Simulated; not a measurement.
# C6H21GeNSi2: one molecule under many settings

Aim: run C6H21GeNSi2 under a spread of inputs, and see what each costs and gives.

Program: an electronic-structure code, Gaussian basis. Level of theory: the settings change from run to run. These are calculated values, not measurements.

**1. The geometry**

The structure was relaxed beforehand with PBE0-D4 in a triple-zeta def2 set.

SMILES `C[Si](C)(C)[N]([GeH3])[Si](C)(C)C`, 31 atoms, charge 0, spin multiplicity 1.

Atoms are counted from 1 here; the program's logs count them from 0.

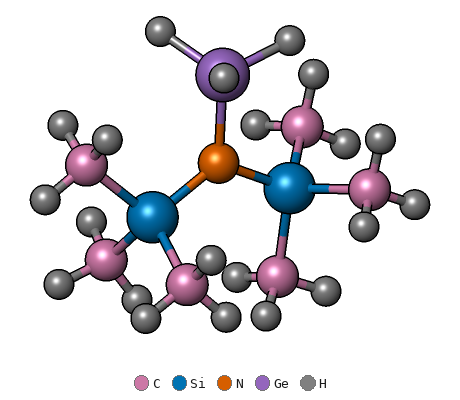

The structure; carbon pink, silicon blue, nitrogen orange, germanium purple, hydrogen grey.

**2. BLYP/aug-cc-pVDZ**

Set apart from the defaults: charge -1, multiplicity 2, coordinates scaled by 0.92, D3(BJ) with three-body dispersion.

in.yaml

```yaml
crystal:
  periodic: [false, false, false]
  atoms:
    - {symbol: C, position_ang: [-1.927643, -0.672426, 1.363499]}
    - {symbol: Si, position_ang: [-0.439554, 0.196414, 1.350383]}
    - {symbol: C, position_ang: [-0.697042, 1.641938, 2.258155]}
    - {symbol: C, position_ang: [0.778970, -0.723483, 2.152182]}
    - {symbol: N, position_ang: [0.022169, 0.575974, -0.138076]}
    - {symbol: Ge, position_ang: [0.506661, 2.183126, -0.423983]}
    - {symbol: Si, position_ang: [0.315739, -0.466747, -1.322834]}
    - {symbol: C, position_ang: [-0.469854, 0.039424, -2.771375]}
    - {symbol: C, position_ang: [-0.274860, -2.041977, -0.948015]}
    - {symbol: C, position_ang: [2.014013, -0.587019, -1.598473]}
    - {symbol: H, position_ang: [-2.279536, -0.718800, 2.305573]}
    - {symbol: H, position_ang: [-1.835679, -1.613472, 1.028105]}
    - {symbol: H, position_ang: [-2.618135, -0.205152, 0.800934]}
    - {symbol: H, position_ang: [-0.996404, 1.386330, 3.184583]}
    - {symbol: H, position_ang: [0.132478, 2.200929, 2.357760]}
    - {symbol: H, position_ang: [-1.417444, 2.217770, 1.857520]}
    - {symbol: H, position_ang: [0.498038, -0.954556, 3.090532]}
    - {symbol: H, position_ang: [0.979482, -1.584366, 1.673562]}
    - {symbol: H, position_ang: [1.635573, -0.198661, 2.206847]}
    - {symbol: H, position_ang: [-0.594940, 3.065171, -0.310505]}
    - {symbol: H, position_ang: [1.515961, 2.575656, 0.491072]}
    - {symbol: H, position_ang: [1.029823, 2.256656, -1.736642]}
    - {symbol: H, position_ang: [-0.321796, -0.635846, -3.502826]}
    - {symbol: H, position_ang: [-1.461438, 0.121727, -2.623627]}
    - {symbol: H, position_ang: [-0.131876, 0.925164, -3.104428]}
    - {symbol: H, position_ang: [0.074392, -2.404701, -0.078905]}
    - {symbol: H, position_ang: [-1.278390, -2.071083, -0.923337]}
    - {symbol: H, position_ang: [0.028419, -2.666827, -1.676952]}
    - {symbol: H, position_ang: [2.213257, -1.228176, -2.348042]}
    - {symbol: H, position_ang: [2.482892, -0.920120, -0.773006]}
    - {symbol: H, position_ang: [2.418011, 0.300788, -1.843359]}
basis:
  gaussian: {orbitals: aug-cc-pVDZ}
total_charge: -1
magnetization: {spin_polarized: true, initial_magnetization: 1}
hamiltonian: {xc: {name: BLYP}, dispersion: d3bjatm}
```

Started as:

```bash
$ dft run in.yaml --threads 11 --pin off --events-out ev --progress --plain --max-ram 166912MiB --backend cuda --devices 0, --max-vram 75GiB
```

What it wrote:

```text
Functional definition: BLYP
  name "BLYP"
  cite "Becke, Phys. Rev. A 38, 3098 (1988) doi:10.1103/PhysRevA.38.3098"
  cite "Lee, Yang & Parr, Phys. Rev. B 37, 785 (1988) doi:10.1103/PhysRevB.37.785"
  parameter beta = 0.0042
  parameter a = 0.04918
  parameter b = 0.132
  parameter c = 0.2533
  parameter d = 0.349
  exchange = b88_x(beta = beta)
  correlation = lyp_c(a = a, b = b, c = c, d = d)
4099 factors; their error is unknown
mean field evaluation 1: about -80255.6207 eV, gradient 1.2e2 eV
mean field evaluation 2: about -79652.8582 eV, gradient 2.9e2 eV
mean field evaluation 4: about -80313.4411 eV, gradient 3.3e1 eV
mean field evaluation 8: about -80318.3241 eV, gradient 7.2e-1 eV
mean field evaluation 16: about -80318.2123 eV, gradient 9.8e-3 eV
mean field evaluation 32: about -80318.2123 eV, gradient 4.8e-5 eV
mean field evaluation 64: about -80317.7035 eV, gradient 7.4e-1 eV
mean field -80318.21229208 eV, -2951.6398600943 hartree, gradient 1.5e-5 eV, S^2 0.750012; 10 other end points of the search recorded, 0 dependent functions left out
reference -80318.21265308 eV, -2951.6398733609 hartree; 63, 62 occupied and 377, 378 virtual orbitals, 4099 factors
Total energy: -80320.67664224 eV, -2951.7304232922 hartree
```

It took 16 s on 1 × H100 with 11 threads of AMD EPYC 7R13, shared host.

⟨S²⟩ 0.750.

**3. B2PLYP/cc-pVDZ**

Set apart from the defaults: atoms shaken by 0.15 Å, density fitting with def2-universal-jkfit, the search for lower states set to off.

in.yaml

```yaml
crystal:
  periodic: [false, false, false]
  atoms:
    - {symbol: C, position_ang: [-2.327224, -0.883337, 1.170968]}
    - {symbol: Si, position_ang: [-0.523077, 0.227371, 1.531263]}
    - {symbol: C, position_ang: [-0.805206, 1.780615, 2.261057]}
    - {symbol: C, position_ang: [0.705986, -0.818212, 2.294210]}
    - {symbol: N, position_ang: [-0.057010, 0.595330, -0.354448]}
    - {symbol: Ge, position_ang: [0.551142, 2.278778, -0.665860]}
    - {symbol: Si, position_ang: [0.190128, -0.346175, -1.507323]}
    - {symbol: C, position_ang: [-0.576900, -0.080614, -2.898538]}
    - {symbol: C, position_ang: [-0.453114, -2.275681, -1.062007]}
    - {symbol: C, position_ang: [2.028169, -0.432396, -1.625913]}
    - {symbol: H, position_ang: [-2.803366, -0.590669, 2.574052]}
    - {symbol: H, position_ang: [-1.854295, -1.669390, 1.244199]}
    - {symbol: H, position_ang: [-3.134725, -0.480176, 0.993608]}
    - {symbol: H, position_ang: [-1.087841, 1.452762, 3.499384]}
    - {symbol: H, position_ang: [0.033255, 2.484923, 2.771591]}
    - {symbol: H, position_ang: [-1.665978, 2.337672, 1.927144]}
    - {symbol: H, position_ang: [0.450877, -1.252402, 3.467961]}
    - {symbol: H, position_ang: [0.995381, -1.649525, 1.639730]}
    - {symbol: H, position_ang: [1.830513, 0.238796, 2.625548]}
    - {symbol: H, position_ang: [-0.596569, 3.374458, -0.294558]}
    - {symbol: H, position_ang: [1.548510, 2.637988, 0.410626]}
    - {symbol: H, position_ang: [1.267307, 2.284350, -1.737625]}
    - {symbol: H, position_ang: [-0.357833, -0.612141, -3.743763]}
    - {symbol: H, position_ang: [-1.578609, 0.423190, -2.638941]}
    - {symbol: H, position_ang: [-0.099716, 1.075328, -3.249354]}
    - {symbol: H, position_ang: [0.049236, -2.370294, -0.436792]}
    - {symbol: H, position_ang: [-1.460908, -2.156542, -1.018161]}
    - {symbol: H, position_ang: [0.130470, -2.894553, -1.856357]}
    - {symbol: H, position_ang: [2.716440, -1.128667, -2.383334]}
    - {symbol: H, position_ang: [2.585804, -1.210623, -0.914267]}
    - {symbol: H, position_ang: [2.793872, 0.246219, -2.161031]}
basis:
  gaussian: {orbitals: cc-pVDZ, fitting: {mean_field: def2-universal-jkfit}}
hamiltonian: {xc: {name: B2PLYP}}
scf: {lower_state_search: off}
```

Started as:

```bash
$ dft run in.yaml --threads 11 --pin off --events-out ev --progress --plain --max-ram 166912MiB --backend cpu
```

What it wrote, cut to the lines that bear on the results:

```text
Functional definition: B2PLYP
  name "B2PLYP"
  cite "Grimme, J. Chem. Phys. 124, 034108 (2006) doi:10.1063/1.2148954"
  cite "Becke, Phys. Rev. A 38, 3098 (1988) doi:10.1103/PhysRevA.38.3098"
  cite "Lee, Yang & Parr, Phys. Rev. B 37, 785 (1988) doi:10.1103/PhysRevB.37.785"
[...]
1427 factors; integrals over basis functions are off by at most 3.9e-1 eV
[...]
mean field -80271.89809858 eV, -2949.9378448760 hartree, gradient 4.9e-6 eV, S^2 0.000000; 0 other end points of the search recorded, 0 dependent functions left out
26 core orbitals not correlated: weight in the atoms' cores, before any rotation towards them, 1.000 or more for the frozen orbitals, at most 0.000 for the correlated occupied ones
reference -80271.89834655 eV, -2949.9378539890 hartree; 36, 36 occupied and 204, 204 virtual orbitals, 1427 factors
second order -47.92062442 eV of doubles, -0.00000000 eV of singles
Total energy: -80284.83691515 eV, -2950.4133376147 hartree
Checks for a lower state left out: stability, starts, cluster_reference, orbital_swaps, neighbouring_geometries, increment
```

It took 3 s on 11 threads of AMD EPYC 7R13, shared host.

**4. B97/cc-pVTZ**

Set apart from the defaults: density fitting with cc-pVTZ-jkfit, a grid of angular degree 47.

in.yaml

```yaml
crystal:
  periodic: [false, false, false]
  atoms:
    - {symbol: C, position_ang: [-2.095264, -0.730898, 1.482064]}
    - {symbol: Si, position_ang: [-0.477776, 0.213494, 1.467808]}
    - {symbol: C, position_ang: [-0.757655, 1.784716, 2.454516]}
    - {symbol: C, position_ang: [0.846706, -0.786395, 2.339328]}
    - {symbol: N, position_ang: [0.024097, 0.626059, -0.150083]}
    - {symbol: Ge, position_ang: [0.550718, 2.372963, -0.460851]}
    - {symbol: Si, position_ang: [0.343194, -0.507334, -1.437863]}
    - {symbol: C, position_ang: [-0.510711, 0.042852, -3.012364]}
    - {symbol: C, position_ang: [-0.298760, -2.219541, -1.030451]}
    - {symbol: C, position_ang: [2.189145, -0.638064, -1.737470]}
    - {symbol: H, position_ang: [-2.477756, -0.781304, 2.506057]}
    - {symbol: H, position_ang: [-1.995304, -1.753774, 1.117506]}
    - {symbol: H, position_ang: [-2.845799, -0.222991, 0.870581]}
    - {symbol: H, position_ang: [-1.083048, 1.506880, 3.461503]}
    - {symbol: H, position_ang: [0.143998, 2.392314, 2.562782]}
    - {symbol: H, position_ang: [-1.540700, 2.410620, 2.019044]}
    - {symbol: H, position_ang: [0.541345, -1.037561, 3.359274]}
    - {symbol: H, position_ang: [1.064654, -1.722137, 1.819089]}
    - {symbol: H, position_ang: [1.777797, -0.215936, 2.398747]}
    - {symbol: H, position_ang: [-0.646674, 3.331707, -0.337505]}
    - {symbol: H, position_ang: [1.647783, 2.799626, 0.533773]}
    - {symbol: H, position_ang: [1.119373, 2.452887, -1.887654]}
    - {symbol: H, position_ang: [-0.349779, -0.691137, -3.807420]}
    - {symbol: H, position_ang: [-1.588520, 0.132312, -2.851768]}
    - {symbol: H, position_ang: [-0.143343, 1.005613, -3.374378]}
    - {symbol: H, position_ang: [0.080861, -2.613806, -0.085767]}
    - {symbol: H, position_ang: [-1.389554, -2.251177, -1.003628]}
    - {symbol: H, position_ang: [0.030890, -2.898725, -1.822774]}
    - {symbol: H, position_ang: [2.405714, -1.334974, -2.552220]}
    - {symbol: H, position_ang: [2.698795, -1.000130, -0.840224]}
    - {symbol: H, position_ang: [2.628273, 0.326943, -2.003651]}
basis:
  gaussian: {orbitals: cc-pVTZ, fitting: {mean_field: cc-pVTZ-jkfit}, final_grid: {core_spheres: 20, valence_spheres: 16, degree: 47}}
hamiltonian: {xc: {name: B97}}
output: {forces: true}
```

Started as:

```bash
$ dft run in.yaml --threads 11 --pin off --events-out ev --progress --plain --max-ram 166912MiB --backend cuda --devices 0, --max-vram 75GiB
```

What it wrote, cut to the lines that bear on the results:

```text
Functional definition: B97
  name "B97"
  cite "Becke, J. Chem. Phys. 107, 8554 (1997) doi:10.1063/1.475007"
[...]
      + integral(e_c_pw_opposite_spin*poly(b97_u_opposite, cos0, cos1, cos2))
1632 factors; integrals over basis functions are off by at most 7.3e-1 eV
[...]
mean field -80329.19630070 eV, -2952.0435149660 hartree, gradient 1.8e-5 eV, S^2 0.000000; 0 other end points of the search recorded, 0 dependent functions left out
[...]
reference -80329.19634344 eV, -2952.0435165366 hartree; 62, 62 occupied and 553, 553 virtual orbitals, 1632 factors
Total energy: -80329.19634344 eV, -2952.0435165366 hartree
Atom 0 at    -2.095264    -0.730898     1.482064 Å, force    -0.219325    -0.126426     0.027582 eV/Å
Atom 1 at    -0.477776     0.213494     1.467808 Å, force    -0.042056    -0.004090     0.117989 eV/Å
[...]
Atom 21 at     1.119373     2.452887    -1.887654 Å, force     0.013303     0.030909    -0.007395 eV/Å
Atom 22 at    -0.349779    -0.691137    -3.807420 Å, force    -0.010762    -0.010774    -0.042880 eV/Å
Atom 23 at    -1.588520     0.132312    -2.851768 Å, force    -0.037879     0.006486    -0.023475 eV/Å
Atom 24 at    -0.143343     1.005613    -3.374378 Å, force    -0.010777     0.014906    -0.031149 eV/Å
Atom 25 at     0.080861    -2.613806    -0.085767 Å, force    -0.003335    -0.035602     0.000823 eV/Å
Atom 26 at    -1.389554    -2.251177    -1.003628 Å, force    -0.020976    -0.030775    -0.004683 eV/Å
Atom 27 at     0.030890    -2.898725    -1.822774 Å, force    -0.004103    -0.041532    -0.013793 eV/Å
Atom 28 at     2.405714    -1.334974    -2.552220 Å, force     0.034012    -0.020409    -0.022772 eV/Å
Atom 29 at     2.698795    -1.000130    -0.840224 Å, force     0.042391    -0.014475     0.009308 eV/Å
Atom 30 at     2.628273     0.326943    -2.003651 Å, force     0.035919     0.007816    -0.011091 eV/Å
Dipole moment:    -0.015879    -0.052621     0.022261 e Å
```

Wall time 3 s (1 × H100 with 11 threads of AMD EPYC 7R13, shared host).

Largest force 0.269 eV/Å, dipole 0.28 D.

**5. HSE06/6-31G***

This run has finite nuclei, D3(BJ) with three-body dispersion, high accuracy.

in.yaml, as its differences from that of step 4:

```diff
@@ -35,4 +35,5 @@
 basis:
-  gaussian: {orbitals: cc-pVTZ, fitting: {mean_field: cc-pVTZ-jkfit}, final_grid: {core_spheres: 20, valence_spheres: 16, degree: 47}}
-hamiltonian: {xc: {name: B97}}
+  gaussian: {orbitals: "6-31G*", nuclear_model: gaussian}
+hamiltonian: {xc: {name: HSE06}, dispersion: d3bjatm}
+accuracy: high
 output: {forces: true}
```

Started as:

```bash
$ dft run in.yaml --threads 11 --pin off --events-out ev --progress --plain --max-ram 166912MiB --backend cpu
```

What it wrote:

```text
Functional definition: HSE06
  name "HSE06"
  cite "Heyd, Scuseria & Ernzerhof, J. Chem. Phys. 118, 8207 (2003) doi:10.1063/1.1564060"
  cite "Krukau, Vydrov, Izmaylov & Scuseria, J. Chem. Phys. 125, 224106 (2006) doi:10.1063/1.2404663"
  cite "Heyd & Scuseria, J. Chem. Phys. 120, 7274 (2004) doi:10.1063/1.1668634"
  cite "Ernzerhof & Perdew, J. Chem. Phys. 109, 3313 (1998) doi:10.1063/1.476928"
  cite "Perdew, Burke & Ernzerhof, Phys. Rev. Lett. 77, 3865 (1996) doi:10.1103/PhysRevLett.77.3865"
  parent pbe
  parameter a = 0.25
  parameter omega = 0.11/bohr
  # The whole range is PBE's own exchange, as in plane waves. The composition of these papers is wPBEh.
  exchange = pbe_x - a*pbe_x_sr(omega) + a*exact_x_sr(omega)
  correlation = pbe_c
5363 factors; integrals over basis functions are off by at most 1.9e-8 eV
171 factors; integrals over basis functions are off by at most 2.6e-9 eV
mean field evaluation 1: about -80274.0820 eV, gradient 1.0e2 eV
mean field evaluation 2: about -80254.3960 eV, gradient 1.3e2 eV
mean field evaluation 4: about -80297.7700 eV, gradient 5.4e0 eV
mean field evaluation 8: about -80298.3532 eV, gradient 1.4e0 eV
mean field evaluation 16: about -80298.3588 eV, gradient 3.1e-4 eV
mean field -80298.35875269 eV, -2950.9102559791 hartree, gradient 3.5e-8 eV, S^2 0.000000; 0 other end points of the search recorded, 0 dependent functions left out
the calculation of the forces begins
reference -80298.35875749 eV, -2950.9102561555 hartree; 62, 62 occupied and 158, 158 virtual orbitals, 5363 factors
Total energy: -80299.14145168 eV, -2950.9390196364 hartree
Atom 0 at    -2.095264    -0.730898     1.482064 Å, force    -0.068863    -0.029506     0.013757 eV/Å
Atom 1 at    -0.477776     0.213494     1.467808 Å, force    -0.027942    -0.010617     0.096993 eV/Å
Atom 2 at    -0.757655     1.784716     2.454516 Å, force    -0.008907     0.050608     0.030102 eV/Å
Atom 3 at     0.846706    -0.786395     2.339328 Å, force     0.047194    -0.030204     0.051895 eV/Å
Atom 4 at     0.024097     0.626059    -0.150083 Å, force     0.004783     0.206017    -0.066333 eV/Å
Atom 5 at     0.550718     2.372963    -0.460851 Å, force    -0.015105    -0.026512     0.014954 eV/Å
Atom 6 at     0.343194    -0.507334    -1.437863 Å, force     0.027924    -0.038120    -0.078976 eV/Å
Atom 7 at    -0.510711     0.042852    -3.012364 Å, force    -0.026597     0.006300    -0.067057 eV/Å
Atom 8 at    -0.298760    -2.219541    -1.030451 Å, force    -0.017737    -0.063457     0.002270 eV/Å
Atom 9 at     2.189145    -0.638064    -1.737470 Å, force     0.067671    -0.019537    -0.025163 eV/Å
Atom 10 at    -2.477756    -0.781304     2.506057 Å, force    -0.054154    -0.016174     0.086266 eV/Å
Atom 11 at    -1.995304    -1.753774     1.117506 Å, force    -0.012697    -0.102864    -0.031157 eV/Å
Atom 12 at    -2.845799    -0.222991     0.870581 Å, force    -0.073701     0.031657    -0.052125 eV/Å
Atom 13 at    -1.083048     1.506880     3.461503 Å, force    -0.033765    -0.002314     0.102317 eV/Å
Atom 14 at     0.143998     2.392314     2.562782 Å, force     0.075409     0.068727     0.020615 eV/Å
Atom 15 at    -1.540700     2.410620     2.019044 Å, force    -0.068462     0.067453    -0.025501 eV/Å
Atom 16 at     0.541345    -1.037561     3.359274 Å, force    -0.008658    -0.035609     0.099753 eV/Å
Atom 17 at     1.064654    -1.722137     1.819089 Å, force     0.037188    -0.095731    -0.038170 eV/Å
Atom 18 at     1.777797    -0.215936     2.398747 Å, force     0.089708     0.036717     0.009201 eV/Å
Atom 19 at    -0.646674     3.331707    -0.337505 Å, force    -0.045952     0.062487     0.004113 eV/Å
Atom 20 at     1.647783     2.799626     0.533773 Å, force     0.054759     0.038889     0.035841 eV/Å
Atom 21 at     1.119373     2.452887    -1.887654 Å, force     0.029526     0.020295    -0.054797 eV/Å
Atom 22 at    -0.349779    -0.691137    -3.807420 Å, force     0.001247    -0.055882    -0.091539 eV/Å
Atom 23 at    -1.588520     0.132312    -2.851768 Å, force    -0.095616     0.016413     0.000385 eV/Å
Atom 24 at    -0.143343     1.005613    -3.374378 Å, force     0.017471     0.087960    -0.048063 eV/Å
Atom 25 at     0.080861    -2.613806    -0.085767 Å, force     0.026321    -0.056048     0.088374 eV/Å
Atom 26 at    -1.389554    -2.251177    -1.003628 Å, force    -0.103148    -0.020019     0.004925 eV/Å
Atom 27 at     0.030890    -2.898725    -1.822774 Å, force     0.017169    -0.081568    -0.058223 eV/Å
Atom 28 at     2.405714    -1.334974    -2.552220 Å, force     0.047580    -0.063842    -0.074892 eV/Å
Atom 29 at     2.698795    -1.000130    -0.840224 Å, force     0.059433    -0.026582     0.072511 eV/Å
Atom 30 at     2.628273     0.326943    -2.003651 Å, force     0.057920     0.081060    -0.022277 eV/Å
Dipole moment:    -0.009364    -0.059309     0.025929 e Å
```

Run time: 15 s. Hardware: 11 threads of AMD EPYC 7R13, shared host; peak memory 2.3 GiB.

Largest force 0.216 eV/Å, dipole 0.31 D.

**6. rPW86-PBE/cc-pVDZ**

Options: charge +1, multiplicity 2, restricted open-shell orbitals, finite nuclei.

in.yaml, as its differences from that of step 5:

```diff
@@ -35,5 +35,5 @@
 basis:
-  gaussian: {orbitals: "6-31G*", nuclear_model: gaussian}
-hamiltonian: {xc: {name: HSE06}, dispersion: d3bjatm}
-accuracy: high
-output: {forces: true}
+  gaussian: {orbitals: cc-pVDZ, nuclear_model: gaussian}
+total_charge: 1
+magnetization: {spin_polarized: false, initial_magnetization: 1}
+hamiltonian: {xc: {name: rPW86-PBE}}
```

Same command.

What it wrote, cut to the lines that bear on the results:

```text
Functional definition: rPW86-PBE
  name "rPW86-PBE"
  cite "Murray, Lee & Langreth, J. Chem. Theory Comput. 5, 2754 (2009) doi:10.1021/ct900365q"
  cite "Perdew, Burke & Ernzerhof, Phys. Rev. Lett. 77, 3865 (1996) doi:10.1103/PhysRevLett.77.3865"
  parent pbe
[...]
3347 factors; their error is unknown
[...]
mean field -80378.57719513 eV, -2953.8582293647 hartree, gradient 1.4e-5 eV, S^2 0.750000; 6 other end points of the search recorded, 0 dependent functions left out
reference -80378.57735252 eV, -2953.8582351484 hartree; 62, 61 occupied and 204, 205 virtual orbitals, 3347 factors
Total energy: -80378.57735252 eV, -2953.8582351484 hartree
```

Wall time 26 s (11 threads of AMD EPYC 7R13, shared host).

**7. r2SCAN/def2-SVP**

Set apart from the defaults: D3(BJ) with three-body dispersion, high accuracy, the search for lower states set to off.

in.yaml, as its differences from that of step 6:

```diff
@@ -35,5 +35,5 @@
 basis:
-  gaussian: {orbitals: cc-pVDZ, nuclear_model: gaussian}
-total_charge: 1
-magnetization: {spin_polarized: false, initial_magnetization: 1}
-hamiltonian: {xc: {name: rPW86-PBE}}
+  gaussian: {orbitals: def2-SVP}
+hamiltonian: {xc: {name: r2SCAN}, dispersion: d3bjatm}
+accuracy: high
+scf: {lower_state_search: off}
```

Started as:

```bash
$ dft run in.yaml --threads 11 --pin off --events-out ev --progress --plain --max-ram 166912MiB --backend cuda --devices 0, --max-vram 75GiB
```

What it wrote, cut to the lines that bear on the results:

```text
Functional definition: r2SCAN
  name "r2SCAN"
  cite "Furness, Kaplan, Ning, Perdew & Sun, J. Phys. Chem. Lett. 11, 8208 (2020) doi:10.1021/acs.jpclett.0c02405"
  cite "Furness, Kaplan, Ning, Perdew & Sun, J. Phys. Chem. Lett. 11, 9248 (2020) doi:10.1021/acs.jpclett.0c03077"
  parent r2scan
[...]
6624 factors; integrals over basis functions are off by at most 5.1e-8 eV
[...]
mean field -80307.49572954 eV, -2951.2460336850 hartree, gradient 2.1e-8 eV, S^2 0.000000; 0 other end points of the search recorded, 0 dependent functions left out
reference -80307.49573078 eV, -2951.2460337307 hartree; 62, 62 occupied and 209, 209 virtual orbitals, 6624 factors
Total energy: -80307.82707551 eV, -2951.2582104247 hartree
Checks for a lower state left out: stability, starts, cluster_reference, orbital_swaps, neighbouring_geometries, increment
```

Run time: 4.5 s. Hardware: 1 × H100 with 11 threads of AMD EPYC 7R13, shared host.

[end of part 1 of 2]
